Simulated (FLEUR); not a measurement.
## Collinear magnetic orders of CoTe with FLEUR

Wanted: the moments of CoTe and the energy of each order that was tried.

Calculated with FLEUR MaX-R8.1; PBEsol with U = 3.5 eV on Co d; all-electron FLAPW, Dirac cores, scalar-relativistic bands.

The database entry behind the starting cell differs from later determinations by our own check (0.1 to 0.3 % short, probably kX units), so it need not match the best structure at ambient conditions.

### Step 1. The structure

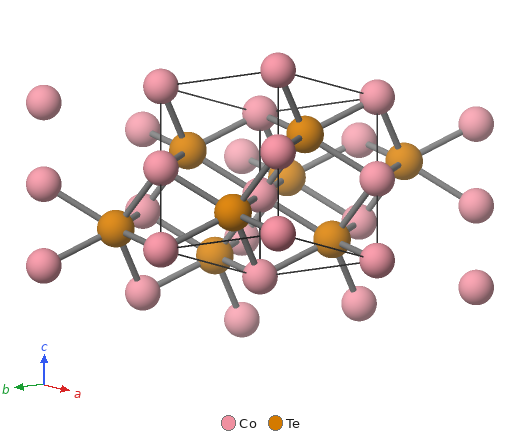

Start, viewed from a free direction; cobalt pink, tellurium orange. 2×2×1 cells are drawn. Bonds to atoms that aren't drawn are left out. Some periodic images of atoms are drawn too.

### Step 2. Order 1, typed as ferro ++

The parallel start comes first: it shows whether parallel moments hold. A Hubbard U acts on the open shell, since semilocal functionals spread its electrons too much.

inpgen writes inp.xml from crystal.txt; cutoffs, mixing, functional, smearing and local orbitals are then set in the file. The k list default-1 (kpts.xml, not shown) is a Γ-centred 6×6×6 mesh; where the ranks do not divide the number of points, some are split in two of half the weight.

The input, inp.xml:

```
<?xml version="1.0" encoding="UTF-8" standalone="no"?>
<fleurInput fleurInputVersion="0.39">
   <comment>
      CoTe
   </comment>
   <calculationSetup>
      <cutoffs Kmax="3.6" Gmax="10.8" GmaxXC="10.8" numbands="0"/>
      <scfLoop itmax="130" minDistance="0.0001" maxIterBroyd="15" imix="Anderson" alpha="0.05" precondParam="0.0" spinf="2.0" sdNocoIR="T"/>
      <coreElectrons ctail="T" frcor="F" kcrel="0" coretail_lmax="0"/>
      <xcFunctional name="PBEs" relativisticCorrections="F"/>
      <magnetism jspins="2"/>
      <soc l_soc="F" theta="0.0" phi="0.0" spav="F"/>
      <expertModes spex="0" secvar="F"/>
      <geometryOptimization l_f="F" forcealpha="1.0" forcemix="BFGS" epsdisp="0.00001" epsforce="0.00001"/>
      <ldaU l_linMix="F" mixParam="0.05" spinf="1.0"/>
   </calculationSetup>
   <cell>
      <bzIntegration valenceElectrons="66.0" mode="hist" fermiSmearingEnergy="0.00293995">
         <kPointListSelection listName="default-1"/>
         <xi:include xmlns:xi="http://www.w3.org/2001/XInclude" href="kpts.xml"> </xi:include>
      </bzIntegration>
      <xi:include xmlns:xi="http://www.w3.org/2001/XInclude" href="sym.xml"> </xi:include>
      <bulkLattice scale="1.0">
         <bravaisMatrix>
            <row-1>    7.3434757201955998     0.0000000000000000     0.0000000000000000</row-1>
            <row-2>   -3.6717378600977999     6.3596365257516565     0.0000000000000000</row-2>
            <row-3>    0.0000000000000000     0.0000000000000000    10.1289320278560009</row-3>
         </bravaisMatrix>
      </bulkLattice>
   </cell>
   <atomSpecies>
      <species name="Cobalt (Co3.000" element="Co" atomicNumber="27">
         <mtSphere radius="2.41" gridPoints="797" logIncrement="0.015"/>
         <atomicCutoffs lmax="10" lnonsphr="8"/>
         <electronConfig flipSpins="F">
            <coreConfig>(1s1/2) (2s1/2) (2p1/2) (2p3/2)</coreConfig>
            <valenceConfig>(3s1/2) (3p1/2) (3p3/2) (4s1/2) (3d3/2) (3d5/2)</valenceConfig>
            <stateOccupation state="(3d3/2)" spinUp="2.0" spinDown="0.8"/>
            <stateOccupation state="(3d5/2)" spinUp="3.0" spinDown="1.2"/>
         </electronConfig>
         <energyParameters s="4" p="4" d="3" f="4"/>
         <ldaU l="2" U="3.5" J="0.0" l_amf="F"/>
         <lo type="SCLO" l="0" n="3" eDeriv="0"/>
         <lo type="SCLO" l="1" n="3" eDeriv="0"/>
      </species>
      <species name="Tellurium (Te)" element="Te" atomicNumber="52">
         <mtSphere radius="2.41" gridPoints="797" logIncrement="0.016"/>
         <atomicCutoffs lmax="10" lnonsphr="8"/>
         <electronConfig flipSpins="F">
            <coreConfig>(1s1/2) (2s1/2) (2p1/2) (2p3/2) (3s1/2) (3p1/2) (3p3/2) (4s1/2) (3d3/2) (3d5/2) (4p1/2) (4p3/2)</coreConfig>
            <valenceConfig>(5s1/2) (4d3/2) (4d5/2) (5p1/2) (5p3/2)</valenceConfig>
            <stateOccupation state="(5p1/2)" spinUp="0.666667" spinDown="0.666667"/>
            <stateOccupation state="(5p3/2)" spinUp="1.333333" spinDown="1.333333"/>
         </electronConfig>
         <energyParameters s="5" p="5" d="5" f="4"/>
         <lo type="SCLO" l="2" n="4" eDeriv="0"/>
      </species>
   </atomSpecies>
   <atomGroups>
      <atomGroup species="Cobalt (Co3.000">
         <relPos label="                   1">.0000000000 .0000000000 .0000000000</relPos>
         <relPos label="                   2">.0000000000 .0000000000 1.000/2.000</relPos>
         <force calculate="T" relaxXYZ="TTT"/>
      </atomGroup>
      <atomGroup species="Tellurium (Te)">
         <relPos label="                   3">1.000/3.000 -1.000/3.000 1.000/4.000</relPos>
         <relPos label="                   4">-1.000/3.000 1.000/3.000 -1.000/4.000</relPos>
         <force calculate="T" relaxXYZ="TTT"/>
      </atomGroup>
   </atomGroups>
   <output dos="F" band="F" slice="F">
      <bandDOS minEnergy="-.5*Htr" maxEnergy="0.5*Htr" sigma="0.015" storeEVData="T"/>
      <plotting iplot="0" polar="F">
         <plot TwoD="T" vec1="  1.0  0.0  0.0" vec2="  0.0  1.0  0.0" vec3="  0.0  0.0  1.0" zero="  0.0  0.0  0.0" file="plot"/>
      </plotting>
      <moessbauerParams electricFieldGradient="F" isomerShift="F" coreHyperfine="F" valenceHyperfine="F"/>
   </output>
</fleurInput>
```

The input, crystal.txt:

```
CoTe
&input film=F cartesian=F /
3.88600000000  0.00000000000  0.00000000000
-1.94300000000  3.36537471910  0.00000000000
0.00000000000  0.00000000000  5.36000000000
1.8897261246
1.0 1.0 1.0

4
27 0.00000000000  0.00000000000  0.00000000000 : 3.000
27 0.00000000000  0.00000000000  0.50000000000 : 3.000
52 0.33333333333  0.66666666667  0.25000000000
52 0.66666666667  0.33333333333  0.75000000000

&kpt div1=6 div2=6 div3=6 gamma=T /
```

Started as:

```
> OMP_NUM_THREADS=1 inpgen -f crystal.txt > inpgen.log  # inp.xml is then edited as shown
> OMP_NUM_THREADS=1 mpirun -n 4 fleur_MPI > fleur.log
```

What it wrote:

```text
Welcome to FLEUR        (www.flapw.de)
      MaX-Release 8.1          (www.max-centre.eu)

 ========== k-point set info ==========
 Selected k-point list: default-1
 k-point list type: mesh
 6 x 6 x 6
 Number of k points: 28

 ------------Calculation Setup---------------------------
 Number of MPI-tasks      :            4
 Number of PE/node        :            4
 Number of OMP-threads    :            1
 k-points in parallel     :            4
 pe's per k-point         :            1
 No of k-point loops      :            7
 Eigenvalue solver        :       lapack
 Number of basis functions:          428
 Approximate size of matrices (H+S) per k-point:         0.003 GB
 --------------------------------------------------------
 no density matrix found ... skipping LDA+U
 Reset of history
 Iteration:     1   Distance:      41.92144899 me/bohr^3
 Iteration:     2   Distance:      37.94230778 me/bohr^3
 Iteration:     3   Distance:      32.33068346 me/bohr^3
 Iteration:     4   Distance:      25.90854561 me/bohr^3
 Iteration:     5   Distance:      17.58144926 me/bohr^3
 Iteration:     6   Distance:       8.03418384 me/bohr^3
 Iteration:     7   Distance:       3.95162834 me/bohr^3
 Iteration:     8   Distance:       2.70300255 me/bohr^3
 Iteration:     9   Distance:       3.01350157 me/bohr^3
 Iteration:    10   Distance:       1.37513347 me/bohr^3
[... 17 iterations left out ...]
 Iteration:    28   Distance:       0.00903994 me/bohr^3
 Iteration:    29   Distance:       0.01276171 me/bohr^3
 Iteration:    30   Distance:       0.00139741 me/bohr^3
 Iteration:    31   Distance:       0.00135398 me/bohr^3
 Iteration:    32   Distance:       0.00117502 me/bohr^3
 Iteration:    33   Distance:       0.00079757 me/bohr^3
 Iteration:    34   Distance:       0.00043669 me/bohr^3
 Iteration:    35   Distance:       0.00016929 me/bohr^3
 Iteration:    36   Distance:       0.00016833 me/bohr^3
 Iteration:    37   Distance:       0.00004144 me/bohr^3

 ********************************************************************
 Run finished successfully
 Stop message:
   all done
 ********************************************************************

--- out.xml (last complete iteration) ---
<iteration numberForCurrentRun="   37" overallNumber="   37">
         [... left out ...]
         <bandgap value="0.0020069848" units="eV"/>
         <sumValenceSingleParticleEnergies value="-46.6366753721" units="Htr"/>
         <FermiEnergy value="0.3719783464" units="Htr"/>
         <valenceDensity>
            <mtCharges spin="1">
               <mtCharge atomType="1" total="8.8976385" s="1.2025935" p="3.2269362" d="4.4511662" f="0.0137906"/>
               <mtCharge atomType="2" total="6.6647975" s="0.6972179" p="0.9233899" d="5.0254978" f="0.0152254"/>
            </mtCharges>
            <mtCharges spin="2">
               <mtCharge atomType="1" total="7.4944143" s="1.1903018" p="3.2194780" d="3.0664063" f="0.0149918"/>
               <mtCharge atomType="2" total="6.8036112" s="0.6779013" p="1.0903405" d="5.0194971" f="0.0129223"/>
            </mtCharges>
            <spinDependentCharge spin="1" total="34.1936297" interstitial="3.0687576" mtSpheres="31.1248721"/>
            <spinDependentCharge spin="2" total="31.8063703" interstitial="3.2103193" mtSpheres="28.5960510"/>
            <totalCharge value="66.0000000000"/>
         </valenceDensity>
         [... left out ...]
         <allElectronCharges>
            <spinDependentCharge spin="1" total="80.1936297" interstitial="3.0698712" mtSpheres="77.1237585"/>
            <spinDependentCharge spin="2" total="77.8063703" interstitial="3.2114415" mtSpheres="74.5949288"/>
            <totalCharge value="157.9999999800"/>
         </allElectronCharges>
         <magneticMomentsInMTSpheres units="muBohr">
            <globalMagMoment atomType="1" vec="0.00000   0.00000   1.40322"/>
            <localMagMoment atomType="1" vec="0.00000   0.00000   1.40322"/>
            <globalMagMoment atomType="2" vec="0.00000   0.00000  -0.13881"/>
            <localMagMoment atomType="2" vec="0.00000   0.00000  -0.13881"/>
         </magneticMomentsInMTSpheres>
         <moessbauerParams unitsHFF="kG" unitsIS="e/bohr^3" unitsEFG="Htr/bohr^2">
         </moessbauerParams>
         <totalEnergy value="   -16372.3853917296" units="Htr">
            <sumOfEigenvalues value="    -9838.8228422643">
               <coreElectrons value="-9792.1861668922"/>
               <valenceElectrons value="-46.6366753721"/>
            </sumOfEigenvalues>
            <densityCoulombPotentialIntegral value="-26423.7746269666"/>
            <densityEffectivePotentialIntegral value="-27033.0050933708"/>
            <chargeDenXCDenIntegral value="-463.7289975201"/>
            <FockExchangeEnergyValence value="0.0000000000"/>
            <FockExchangeEnergyCore value="0.0000000000"/>
            <atomTypeDependentContributions atomType="1">
               <electronNucleiInteractionDifferentMTs value="3340.4142884856"/>
               <MadelungTerm value="-16.2662749607"/>
            </atomTypeDependentContributions>
            <atomTypeDependentContributions atomType="2">
               <electronNucleiInteractionDifferentMTs value="16467.6018092159"/>
               <MadelungTerm value="-67.4883021195"/>
            </atomTypeDependentContributions>
            <dftUCorrection value="-0.8193429489"/>
            <tkbTimesEntropy value="0.0012971123"/>
            <freeEnergy value="-16372.3866888419"/>
            <extrapolationTo0K value="-16372.3860402857"/>
         </totalEnergy>
         <ldaUDensityMatrix>
            <densityMatrixFor spin="1" atomType="1" uIndex="1" l="2" U="3.50000000" J="0.00000000">
               (+0.88814,+0.00000) (+0.00000,+0.00000) (+0.00000,+0.00000) (+0.00000,-0.01835) (+0.00000,+0.00000)
               (+0.00000,+0.00000) (+0.89286,+0.00000) (+0.00000,+0.00000) (+0.00000,+0.00000) (+0.00000,+0.01835)
               (+0.00000,+0.00000) (+0.00000,+0.00000) (+0.88916,+0.00000) (+0.00000,+0.00000) (+0.00000,+0.00000)
               (+0.00000,+0.01835) (+0.00000,+0.00000) (+0.00000,+0.00000) (+0.89286,+0.00000) (+0.00000,+0.00000)
               (+0.00000,+0.00000) (+0.00000,-0.01835) (+0.00000,+0.00000) (+0.00000,+0.00000) (+0.88814,+0.00000)
            </densityMatrixFor>
            <densityMatrixFor spin="2" atomType="1" uIndex="1" l="2" U="3.50000000" J="0.00000000">
               (+0.66880,+0.00000) (+0.00000,+0.00000) (+0.00000,+0.00000) (+0.00000,-0.31368) (+0.00000,+0.00000)
               (+0.00000,+0.00000) (+0.43381,+0.00000) (+0.00000,+0.00000) (+0.00000,+0.00000) (+0.00000,+0.31368)
               (+0.00000,+0.00000) (+0.00000,+0.00000) (+0.86118,+0.00000) (+0.00000,+0.00000) (+0.00000,+0.00000)
               (+0.00000,+0.31368) (+0.00000,+0.00000) (+0.00000,+0.00000) (+0.43381,+0.00000) (+0.00000,+0.00000)
               (+0.00000,+0.00000) (+0.00000,-0.31368) (+0.00000,+0.00000) (+0.00000,+0.00000) (+0.66880,+0.00000)
            </densityMatrixFor>
         </ldaUDensityMatrix>
         <ldaUDensityMatrixConvergence>
            <distance spin="1" distance="0.000002"/>
            <distance spin="2" distance="0.000001"/>
         </ldaUDensityMatrixConvergence>
         <densityConvergence units="me/bohr^3">
            <chargeDensity spin="1" distance="0.0000287672"/>
            <chargeDensity spin="2" distance="0.0000264730"/>
            <overallChargeDensity distance="0.0000414441"/>
            <spinDensity distance="0.0000365942"/>
         </densityConvergence>
      </iteration>
```

It took 59 s on 4 MPI ranks of Intel Xeon 6975P-C (Granite Rapids), shared host; peak memory 0.3 GiB.

Spin moment in the muffin-tin sphere by atom:

```csv
atom,spin moment in the muffin-tin sphere (μB)
Co1,1.40
Co2,1.40
Te3,-0.14
Te4,-0.14
```

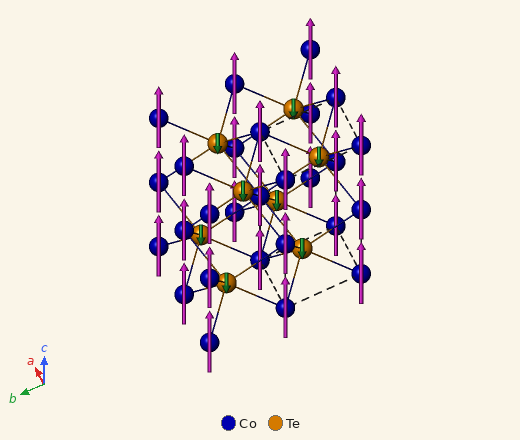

Spin moment in the muffin-tin sphere as arrows, the longest 1.40 μB. Up and down stand for the sign. Arrows give size and sign along the axis of quantisation, drawn up and down the page. Each arrow also spans its atom, so small moments look longer than they are. The two directions have two colours. Bonds to atoms that aren't drawn are left out. 2×2×1 cells are drawn. Some periodic images of atoms are drawn too.

This step gave:

```yaml
free_energy: -445515.3380 eV
program_s_band_gap_on_this_mesh_in_a_metal_only_a_level_spacing: 0.002007 eV
magnetization: 2.387 μB
final_state: ferromagnetic, with opposed induced moments
```

After 37 cycles the largest moment stands at 1.40 μB.

(Continued in part 2 of 2.)

[Logs and program files are shortened in this print: banners, set-up blocks, solver, clock and traceback lines can be left out without a mark of their own.]

[Logs are printed without paths, hosts, clocks, repeated set-up lines and the standing remarks that a program may print on its own settings, such as how far it seeks lower states.]

[Hosts, paths, dates, database ids (printed as entryN), source tags and the programs' standing remarks are cut or masked in the printed files.]

[Where a cell is said to come from a database of computed structures, the database is the Materials Project.]
